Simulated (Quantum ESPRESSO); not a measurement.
# O K-edge XANES of Gd2TeO2 (I4/mmm), part 3 of 4

What does one-electron theory with a core hole give for the O K edge of Gd2TeO2 (I4/mmm)?

Quantum ESPRESSO 7.5; X-ray absorption near-edge structure, plane-wave PAW LDA, one-electron final states by a Lanczos continued fraction.

So far. Step 2 (Ground state of the crystal): The mesh shows a gap of 1.27 eV, so the hole is first treated in a charged cell, without the excited electron. Step 3 (Spectrum without a core hole, O atom 4): Main maxima below 24 eV (height): 2.6 eV (1.51), 5.1 eV (1.97), 5.9 eV (1.84), 9.4 eV (1.03), 11.0 eV (1.30) and 13.7 eV (0.94). A K edge sees empty p states on the absorber.

## 8. Spectrum with FCH, O atom 4

The Lanczos recursion gives the spectrum without computing empty bands; each polarisation needs a run of its own on the full k mesh. xe0 is set between filled and empty states, and states below it are cut. The file of filecore holds the core orbital, taken from the hole-free data set.

The input, xspectra.in:

```
&input_xspectra
   calculation='xanes_dipole', edge='K'
   prefix='x', outdir='tmp', xiabs=3, xe0=10.3682
   xonly_plot=.false., x_save_file='xanes.sav'
   xniter=3000, xcheck_conv=20, xerror=0.005
   xcoordcrys=.false., xepsilon(1)=1, xepsilon(2)=0, xepsilon(3)=0
/
&plot
   xnepoint=413, xemin=-10, xemax=45, terminator=.true., cut_occ_states=.true.
   xgamma=0.4
/
&pseudos
   filecore='../O.wfc'
/
&cut_occ
   cut_desmooth=0.1, cut_stepl=0.05, cut_stepu=0.05, cut_ierror=1e-5
/
5 4 5 0 0 0
```

xspectra_1.in, as its differences from xspectra.in of step 8:

```diff
@@ -5,3 +5,3 @@
    xniter=3000, xcheck_conv=20, xerror=0.005
-   xcoordcrys=.false., xepsilon(1)=1, xepsilon(2)=0, xepsilon(3)=0
+   xcoordcrys=.false., xepsilon(1)=0, xepsilon(2)=0, xepsilon(3)=1
 /
```

Started as:

```sh
OMP_NUM_THREADS=1 mpirun --oversubscribe --bind-to none -np 4 xspectra.x -nk 4 -in xspectra.in > xspectra.out
```

Output:

```text
     [... banner and references ...]
Reading input_file

     calculation: xanes_dipole

     xepsilon  [cartesian coordinates]:   1.000000   0.000000   0.000000

     xonly_plot: FALSE
        => complete calculation: Lanczos + spectrum plot

     filecore (core-wavefunction file): ../O.wfc

     main plot parameters:
        cut_occ_states: TRUE
        gamma_mode:  constant
        -> using xgamma [eV]:  0.40
        xemin [eV]: -10.00
        xemax [eV]:  45.00
        xnepoint:  413
        xe0 [eV]:  10.368200 (energy zero read in input file)

     WARNING: variable ef_r is obsolete

                      Reading SCF save directory: x.save

     tmp/x.save/

     Exchange-correlation= PZ
                           (   1   1   0   0   0   0   0)

     G-vector sticks info

                           Getting the Fermi energy

     From SCF save directory:
        ehomo [eV]:    9.6819 (highest occupied level)
        elumo [eV]:   11.0545 (lowest occupied level)
        ef    [eV]:    9.6819

     -> ef (in eV) will be written in x_save_file

                           Energy zero of the spectrum

     -> ef will NOT be used as energy zero of the spectrum
       (because xe0 read in input file)

     G-vector sticks info

     bravais-lattice index     =            0
     lattice parameter (alat)  =      10.5884  a.u.
     unit-cell volume          =    1327.5348 (a.u.)^3
     number of atoms/cell      =           10
     number of atomic types    =            4
     number of electrons       =        80.00
     number of Kohn-Sham states=           44
     kinetic-energy cutoff     =      50.0000  Ry
     charge density cutoff     =     360.0000  Ry
     Exchange-correlation= PZ
                           (   1   1   0   0   0   0   0)

     celldm(1)=  10.588351  celldm(2)=   0.000000  celldm(3)=   0.000000
     celldm(4)=   0.000000  celldm(5)=   0.000000  celldm(6)=   0.000000

     crystal axes: (cart. coord. in units of alat)
               a(1) = (   0.707107  -0.707107   0.000000 )
               a(2) = (   0.707107   0.707107   0.000000 )
               a(3) = (  -0.353553   0.353553   1.118307 )

     reciprocal axes: (cart. coord. in units 2 pi/alat)
               b(1) = (  0.707107 -0.707107  0.447105 )
               b(2) = (  0.707107  0.707107 -0.000000 )
               b(3) = ( -0.000000  0.000000  0.894209 )

     PseudoPot. #1 for Gd:     Pseudo is Projector augmented-wave + core cor, Zval = 11.0

     PseudoPot. #2 for Te:     Pseudo is Projector augmented-wave + core cor, Zval =  6.0

     ../pp/O.lda-n-kjpaw-1sch.UPF
     Pseudo is Projector augmented-wave + core cor, Zval =  7.0
     Shape of augmentation charge: PSQ
     Using radial grid of 1095 points,  4 beta functions with:
                l(1) =   0
                l(2) =   0
                l(3) =   1
                l(4) =   1
     Q(r) pseudized with 0 coefficients

     ../pp/O.lda-n-kjpaw.UPF
     Pseudo is Projector augmented-wave + core cor, Zval =  6.0
     Shape of augmentation charge: PSQ
     Using radial grid of 1095 points,  4 beta functions with:
                l(1) =   0
                l(2) =   0
                l(3) =   1
                l(4) =   1
     Q(r) pseudized with 0 coefficients

     atomic species   valence    mass     pseudopotential
     Gd               11.00     1.00000     Gd( 1.00)
     Te                6.00     1.00000     Te( 1.00)
     O0                7.00     1.00000     O ( 1.00)
     O                 6.00     1.00000     O ( 1.00)

      4 Sym. Ops. (no inversion) found

   Cartesian axes

     site n.     atom                  positions (alat units)
         1        Gd     tau(   1) = (   0.3535534  -0.3535534   0.3593567  )
         2        Gd     tau(   2) = (   0.3535534   0.3535534   0.3593567  )
         3        Gd     tau(   3) = (   0.0000000  -0.0000000   0.7589500  )
         4        Gd     tau(   4) = (   0.7071068  -0.0000000   0.7589500  )
         5        Te     tau(   5) = (   0.0000000   0.0000000   0.0000000  )
         6        Te     tau(   6) = (   0.7071068   0.0000000   0.0000000  )
         7        O0     tau(   7) = (   0.0000000   0.3535534   0.5591533  )
         8        O      tau(   8) = (   0.7071068   0.3535534   0.5591533  )
         9        O      tau(   9) = (   0.3535534   0.0000000   0.5591533  )
        10        O      tau(  10) = (   0.3535534   0.7071068   0.5591533  )

     number of k points=   100

     Number of k-points >= 100: set verbosity='high' to print them.

     Dense  grid:   153103 G-vectors     FFT dimensions: (  64,  64,  80)

     Smooth grid:    63421 G-vectors     FFT dimensions: (  48,  48,  60)

     The potential is recalculated from file :
     tmp/x.save/charge-density

     Starting wfcs are   76 atomic wfcs
     Checking if some PAW data can be deallocated...

               Reading core wavefunction file for the absorbing atom

     ../O.wfc successfully read

                              Attributing the PAW radii
                     for the absorbing atom [units: Bohr radius]

        PAW proj 1: r_paw(l= 0)= 1.95  (1.5*r_cut)
        PAW proj 2: r_paw(l= 0)= 1.95  (1.5*r_cut)
        PAW proj 3: r_paw(l= 1)= 2.03  (1.5*r_cut)
        PAW proj 4: r_paw(l= 1)= 2.03  (1.5*r_cut)

        NB: The calculation will not necessary use all these r_paw values.
            - For a edge in the electric-dipole approximation,
              only the r_paw(l=1) values are used.
            - For a K edge in the electric-quadrupole approximation,
              only the r_paw(l=2) values are used.

            - For a L2 or L3 edge in the electric-quadrupole approximation,

              all projectors (s, p and d) are used.

                          Starting XANES calculation
                     in the electric dipole approximation

     Method of calculation based on the Lanczos recursion algorithm
        - STEP 1: Construction of a kpoint-dependent Lanczos basis,
          in which the Hamiltonian is tridiagonal (each 'iter'
          corresponds to the calculation of one more Lanczos vector)
        - STEP 2: Calculation of the cross-section as a continued fraction
          averaged over the k-points.

     ... Begin STEP 1 ...

        Radial transition matrix element(s) used in the calculation of the
        initial vector of the Lanczos basis (|tilde{phi}_abs> normalized)
        | For PAW proj. (l=1) #1: radial matrix element =   0.161351071
        | For PAW proj. (l=1) #2: radial matrix element =   0.207521030

NB: the    25 k-point are not all listed below because npool=  4
        |-------------------------------------------------------------
        ! k-point #     1:  ( 0.0000,  0.0000,  0.0000),  0.0200,   1
        |-------------------------------------------------------------
 okvan= T
        |   Norm of the initial Lanczos vector: 0.11106578E+00
        |   Estimated error at iter     20:   1.00527536
        |   Estimated error at iter     40:   0.52419753
        |   Estimated error at iter     60:   0.10850594
        |   Estimated error at iter     80:   0.11925237
        |   Estimated error at iter    100:   0.06751666
[...]
!   => CONVERGED at iter    340 with error=  0.00415419
        |-------------------------------------------------------------
        ! k-point #     2:  ( 0.0000,  0.0000,  0.1788),  0.0200,   1
        |-------------------------------------------------------------
 okvan= T
        |   Norm of the initial Lanczos vector: 0.11106129E+00
[...]
!   => CONVERGED at iter    380 with error=  0.00211344
        |-------------------------------------------------------------
     [... 22 further k-points ...]
        ! k-point #    25:  ( 0.1414, -0.1414,  0.8048),  0.0200,   1
        |-------------------------------------------------------------
 okvan= T
        |   Norm of the initial Lanczos vector: 0.11106045E+00
[...]
|   Estimated error at iter    420:   0.00598680
        |   Estimated error at iter    440:   0.00776319
        |   Estimated error at iter    460:   0.00630092
        !   => CONVERGED at iter    480 with error=  0.00383601

     Results of STEP 1 successfully written in x_save_file
     x_save_file name:
     ->  xanes.sav
     x_save_file version:  2

     ... End STEP 1 ...

     ... Begin STEP 2 ...

     The spectrum is calculated using the following parameters:
        xe0 [eV]:   10.3682
        the occupied states are elimintate from the spectrum
        xemin [eV]: -10.00
        xemax [eV]:  45.00
        xnepoint:  413
        constant broadening parameter [eV]:    0.400
        Core level energy [eV]:  -543.1
         (from electron binding energy of neutral atoms in X-ray data booklet)

     Cross-section successfully written in xanes.dat

     ... End STEP 2 ...

                                END JOB XSpectra
```

Run time: 3.5 min. Hardware: 4 MPI ranks of Intel Xeon Platinum 8488C (Sapphire Rapids), shared host; peak memory 0.22 GiB.

The O K spectrum, O atom 4, full core hole (charged cell) (energy from the lowest empty level; intensity scaled to a mean of 1 over the first 20 eV; the points at xe0, where the cut of filled states can leave a spike, are interpolated; polarised curves are means over the symmetry-equivalent atoms):

| E (eV) | isotropic | ε ⊥ c | ε ∥ c |
| --- | --- | --- | --- |
| -2.0 | 0.06 | 0.06 | 0.07 |
| -0.5 | 0.15 | 0.13 | 0.19 |
| 1.0 | 0.89 | 0.62 | 1.43 |
| 2.5 | 1.59 | 1.52 | 1.74 |
| 4.0 | 1.70 | 1.76 | 1.59 |
| 5.5 | 1.20 | 1.31 | 0.99 |
| 7.0 | 0.70 | 0.65 | 0.78 |
| 8.5 | 0.93 | 1.12 | 0.56 |
| 10.0 | 1.10 | 1.30 | 0.71 |
| 11.5 | 0.89 | 0.86 | 0.94 |
| 13.0 | 0.89 | 0.99 | 0.69 |
| 14.5 | 0.81 | 0.81 | 0.80 |
| 16.0 | 0.73 | 0.68 | 0.82 |
| 17.5 | 0.83 | 0.79 | 0.92 |
| 19.0 | 0.64 | 0.60 | 0.73 |
| 20.5 | 0.71 | 0.64 | 0.84 |
| 22.0 | 0.80 | 0.69 | 1.02 |
| 23.5 | 0.80 | 0.78 | 0.84 |
| 25.0 | 0.70 | 0.67 | 0.75 |
| 26.5 | 0.86 | 0.82 | 0.94 |
| 28.0 | 0.75 | 0.75 | 0.76 |
| 29.5 | 0.74 | 0.82 | 0.58 |
| 31.0 | 0.65 | 0.70 | 0.53 |

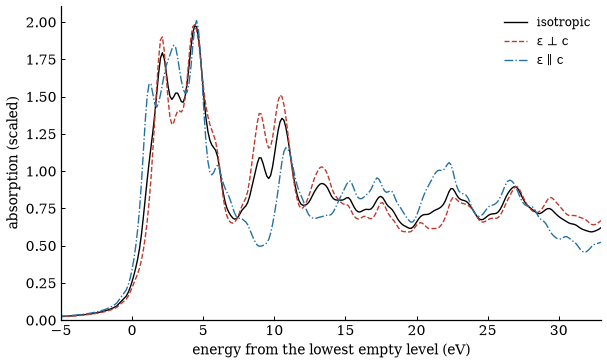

The O K edge, O atom 4, full core hole (charged cell): main maxima at 2.1, 3.1 and 4.4 eV.

Main maxima below 24 eV (height): 2.1 eV (1.79), 3.1 eV (1.52), 4.4 eV (1.98), 8.9 eV (1.09), 10.5 eV (1.35) and 13.3 eV (0.92). 

The hole costs E(hole) − E(ground) = 523.53 eV, and the lowest empty level of the hole cell lies at 11.05 eV, which puts the zero at 534.58 eV. One term is added: -8.83 eV, since the hole is spin-paired here and a spin-polarised one costs that much less in the free atom (computed apart). The photon energy is then 525.75 eV. The functional and the charged cell's background leave an error in such absolute values: in the free atom LDA prices this hole 4.1 eV below PBE (computed apart), and PBE is itself good to a few eV.

## 9. Another broadening

The final state's lifetime shortens with energy, so measured features broaden above the edge; the saved Lanczos coefficients are redrawn with a width that grows.

The input, xspectra_plot.in:

```
&input_xspectra
   calculation='xanes_dipole', edge='K'
   prefix='x', outdir='tmp', xiabs=3, xe0=10.3682
   xonly_plot=.true., x_save_file='xanes.sav'
   xniter=3000, xcheck_conv=20, xerror=0.005
   xcoordcrys=.false., xepsilon(1)=1, xepsilon(2)=0, xepsilon(3)=0
/
&plot
   xnepoint=413, xemin=-10, xemax=45, terminator=.true., cut_occ_states=.true.
   gamma_mode='variable', gamma_energy(1)=4, gamma_energy(2)=25, gamma_value(1)=0.3, gamma_value(2)=2.5
/
&pseudos
   filecore='../O.wfc'
/
&cut_occ
   cut_desmooth=0.1, cut_stepl=0.05, cut_stepu=0.05, cut_ierror=1e-5
/
5 4 5 0 0 0
```

Started as:

```sh
OMP_NUM_THREADS=1 xspectra.x -in xspectra_plot.in > xspectra_plot.out
```

Output:

```text
     [... banner and references ...]
Reading input_file
     -------------------------------------------------------------------------

     calculation: xanes_dipole

     xonly_plot: TRUE
        => only the spectrum plot

     main plot parameters:
        cut_occ_states: TRUE
        gamma_mode:  variable
        -> first, constant up to point ( 4.00, 0.30) [eV]
        -> then, linear up to point (25.00, 2.50) [eV]
        -> finally, constant up to xemax
        xemin [eV]: -10.00
        xemax [eV]:  45.00
        xnepoint:  413
[...]
xemin [eV]: -10.00
        xemax [eV]:  45.00
        xnepoint:  413
        energy-dependent broadening parameter:
         -> first, constant up to point ( 4.00, 0.30) [eV]
         -> then, linear up to point (25.00, 2.50) [eV]
         -> finally, constant up to xemax
        Core level energy [eV]:  -543.1
         (from electron binding energy of neutral atoms in X-ray data booklet)

     Cross-section successfully written in xanes.dat

     -------------------------------------------------------------------------
                                END JOB XSpectra
     -------------------------------------------------------------------------
[key lines of the parts left out:]
Fermi level [eV]:   9.6819
```

Run time: 3.7 s. Hardware: 1 MPI rank; peak memory 0.05 GiB.

With a Lorentzian half width 0.3 eV up to 4 eV, rising linearly to 2.5 eV at 25 eV (counted from xe0, 0.7 eV below the zero used here), the maxima are 2.1 eV (1.97), 3.2 eV (1.57), 4.4 eV (1.96) and 10.4 eV (1.07).

## 10. Spectrum with FCH, other settings, O atom 4

Another set-up is tried: k mesh from sound to 1×1×1.

xspectra.in: that of step 8 with these lines changed.

```diff
@@ -17,2 +17,2 @@
 /
-5 4 5 0 0 0
+1 1 1 0 0 0
```

Started as:

```sh
OMP_NUM_THREADS=1 mpirun --oversubscribe --bind-to none -np 4 xspectra.x -in xspectra.in > xspectra.out
```

Output:

```text
     [... banner and references ...]
Reading input_file

     calculation: xanes_dipole

     xepsilon  [cartesian coordinates]:   1.000000   0.000000   0.000000

     xonly_plot: FALSE
        => complete calculation: Lanczos + spectrum plot

     filecore (core-wavefunction file): ../O.wfc

     main plot parameters:
        cut_occ_states: TRUE
        gamma_mode:  constant
        -> using xgamma [eV]:  0.40
        xemin [eV]: -10.00
        xemax [eV]:  45.00
        xnepoint:  413
        xe0 [eV]:  10.368200 (energy zero read in input file)

[...]
Results of STEP 1 successfully written in x_save_file
     x_save_file name:
     ->  xanes.sav
     x_save_file version:  2

     ... End STEP 1 ...

     ... Begin STEP 2 ...

     The spectrum is calculated using the following parameters:
        xe0 [eV]:   10.3682
        the occupied states are elimintate from the spectrum
        xemin [eV]: -10.00
        xemax [eV]:  45.00
        xnepoint:  413
        constant broadening parameter [eV]:    0.400
        Core level energy [eV]:  -543.1
         (from electron binding energy of neutral atoms in X-ray data booklet)

     Cross-section successfully written in xanes.dat

     ... End STEP 2 ...

                                END JOB XSpectra
```

Wall time 7.1 s (4 MPI ranks); peak memory 0.18 GiB; 26 s of CPU time.

The run finished. A setting was moved off its sound value on purpose, so it serves as a test and not as the result.

The fault put into the input: the spectrum is summed over the zone centre alone.

Against the first run the r.m.s. difference is 55 %. Another feature, at 8.9 eV (2.57), becomes the highest below 16 eV; the one at 4.4 eV (1.98) is now at 4.3 eV (2.22).

| E (eV) | first run | this run |
| --- | --- | --- |
| -2.0 | 0.06 | 0.05 |
| -0.5 | 0.15 | 0.14 |
| 1.0 | 0.89 | 0.32 |
| 2.5 | 1.59 | 1.53 |
| 4.0 | 1.70 | 1.60 |
| 5.5 | 1.20 | 1.23 |
| 7.0 | 0.70 | 0.93 |
| 8.5 | 0.93 | 1.51 |
| 10.0 | 1.10 | 0.68 |
| 11.5 | 0.89 | 0.69 |
| 13.0 | 0.89 | 1.05 |
| 14.5 | 0.81 | 0.60 |
| 16.0 | 0.73 | 0.40 |
| 17.5 | 0.83 | 1.79 |
| 19.0 | 0.64 | 0.85 |
| 20.5 | 0.71 | 0.23 |
| 22.0 | 0.80 | 0.39 |
| 23.5 | 0.80 | 1.97 |
| 25.0 | 0.70 | 0.36 |
| 26.5 | 0.86 | 0.64 |
| 28.0 | 0.75 | 1.16 |
| 29.5 | 0.74 | 0.55 |
| 31.0 | 0.65 | 0.90 |

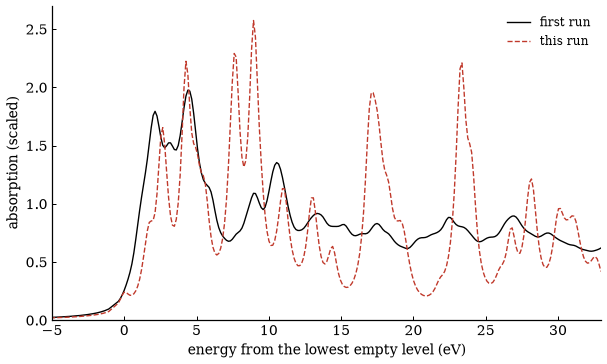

This run beside the first core-hole run.

## 11. Spectrum with FCH, other settings, O atom 4

Another set-up is tried: cut_occ_states from yes to no.

xspectra.in: that of step 10 with these lines changed.

```diff
@@ -8,3 +8,3 @@
 &plot
-   xnepoint=413, xemin=-10, xemax=45, terminator=.true., cut_occ_states=.true.
+   xnepoint=413, xemin=-10, xemax=45, terminator=.true., cut_occ_states=.false.
    xgamma=0.4
@@ -17,2 +17,2 @@
 /
-1 1 1 0 0 0
+3 3 3 0 0 0
```

Started as:

```sh
OMP_NUM_THREADS=1 mpirun --oversubscribe --bind-to none -np 4 xspectra.x -nk 4 -in xspectra.in > xspectra.out
```

Output:

```text
     [... banner and references ...]
Reading input_file

     calculation: xanes_dipole

     xepsilon  [cartesian coordinates]:   1.000000   0.000000   0.000000

     xonly_plot: FALSE
        => complete calculation: Lanczos + spectrum plot

     filecore (core-wavefunction file): ../O.wfc

     main plot parameters:
        cut_occ_states: FALSE
        gamma_mode:  constant
        -> using xgamma [eV]:  0.40
        xemin [eV]: -10.00
        xemax [eV]:  45.00
        xnepoint:  413
        xe0 [eV]:  10.368200 (energy zero read in input file)

[...]
x_save_file name:
     ->  xanes.sav
     x_save_file version:  2

     ... End STEP 1 ...

     ... Begin STEP 2 ...

     The spectrum is calculated using the following parameters:
        xe0 [eV]:   10.3682
        the occupied states are NOT eliminated from the spectrum
        xemin [eV]: -10.00
        xemax [eV]:  45.00
        xnepoint:  413
        constant broadening parameter [eV]:    0.400
        Core level energy [eV]:  -543.1
         (from electron binding energy of neutral atoms in X-ray data booklet)

     Cross-section successfully written in xanes.dat

     ... End STEP 2 ...

                                END JOB XSpectra
```

Run time: 51 s. Hardware: 4 MPI ranks; peak memory 0.22 GiB; 3.3 min of CPU time.

The run finished. A setting was moved off its sound value on purpose, so it serves as a test and not as the result.

The fault put into the input: transitions to filled states aren't cut.

This run also has another mesh (3×3×3 against 5×4×5), so the 7 % r.m.s. difference can't be laid on the changed setting alone. The highest intensity below 16 eV goes from 4.4 eV (1.98) to 4.7 eV (1.91).

| E (eV) | first run | this run |
| --- | --- | --- |
| -2.0 | 0.06 | 0.32 |
| -0.5 | 0.15 | 0.27 |
| 1.0 | 0.89 | 0.91 |
| 2.5 | 1.59 | 1.59 |
| 4.0 | 1.70 | 1.69 |
| 5.5 | 1.20 | 1.18 |
| 7.0 | 0.70 | 0.64 |
| 8.5 | 0.93 | 0.97 |
| 10.0 | 1.10 | 1.04 |
| 11.5 | 0.89 | 0.96 |
| 13.0 | 0.89 | 0.80 |
| 14.5 | 0.81 | 0.89 |
| 16.0 | 0.73 | 0.71 |
| 17.5 | 0.83 | 0.73 |
| 19.0 | 0.64 | 0.73 |
| 20.5 | 0.71 | 0.63 |
| 22.0 | 0.80 | 0.76 |
| 23.5 | 0.80 | 0.84 |
| 25.0 | 0.70 | 0.59 |
| 26.5 | 0.86 | 0.75 |
| 28.0 | 0.75 | 0.74 |
| 29.5 | 0.74 | 0.70 |
| 31.0 | 0.65 | 0.61 |

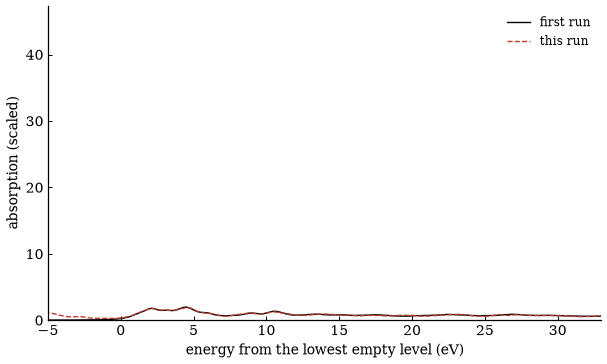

This run beside the first core-hole run.

(Part 3 of 4 ends here.)

[Banner, clock and machine lines of the logs are left out without a mark of their own.]

[Logs are printed without paths, hosts, clocks, repeated set-up lines and the standing remarks that a program may print on its own settings, such as how far it seeks lower states.]

[Hosts, paths, dates, database ids (printed as entryN), source tags and the programs' standing remarks are cut or masked in the printed files.]

[Lists of maxima count a maximum above −3 eV only where it reaches 4 % of the highest in the window and stands out from its surroundings by 2 % of it (1.5 % where it reaches 55 %); shoulders and weaker maxima are passed over, and of the rest the first, up to two pre-edge ones and the few strongest are named.]
